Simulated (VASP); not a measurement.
# The crystal structure of Zr₂Fe

Zr₂Fe in the tetragonal space group I4/mcm; a = 6.178 Å and c = 5.639 Å. Cell and atoms were relaxed with PBEsol in VASP.

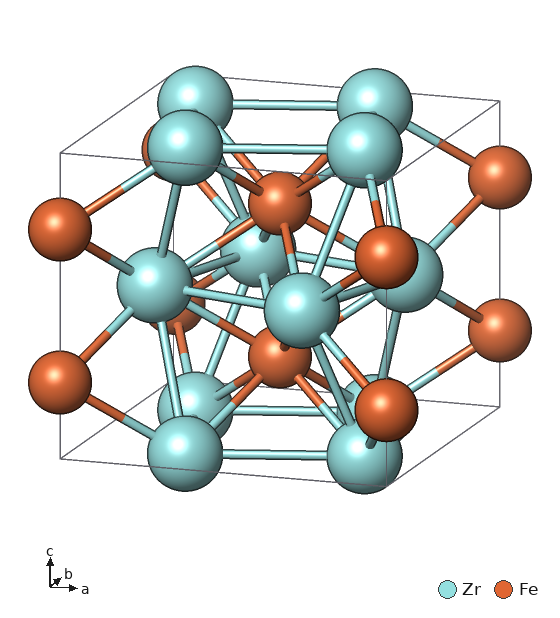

The picture shows more atoms than one cell owns: a corner is shared by eight cells, an edge by four and a face by two. That gives:

| element | place | drawn | share of each | atoms |
| --- | --- | --- | --- | --- |
| Zr | on a face | 8 | 1/2 | 4 |
| Zr | inside | 4 | 1 | 4 |
| Fe | on an edge | 8 | 1/4 | 2 |
| Fe | inside | 2 | 1 | 2 |

So the cell holds 8 Zr and 4 Fe, which is four formula units of Zr₂Fe.

Its volume is 215.23 Å³ and the atoms in it weigh 953.17 u, so the density is 953.17 × 1.6605 / 215.23 = 7.35 g/cm³.

The relaxed cell's volume is 5.7 % smaller than the measured one.

The run (VASP, cell relaxation, PBEsol, spin-polarised, Zr2Fe, 6 atoms, k-mesh 5×5×5, cutoff 400 eV) took 3.9 min on 8 MPI ranks of Intel Xeon Platinum 8259CL at 2.50GHz (Skylake/Cascade Lake), shared host.
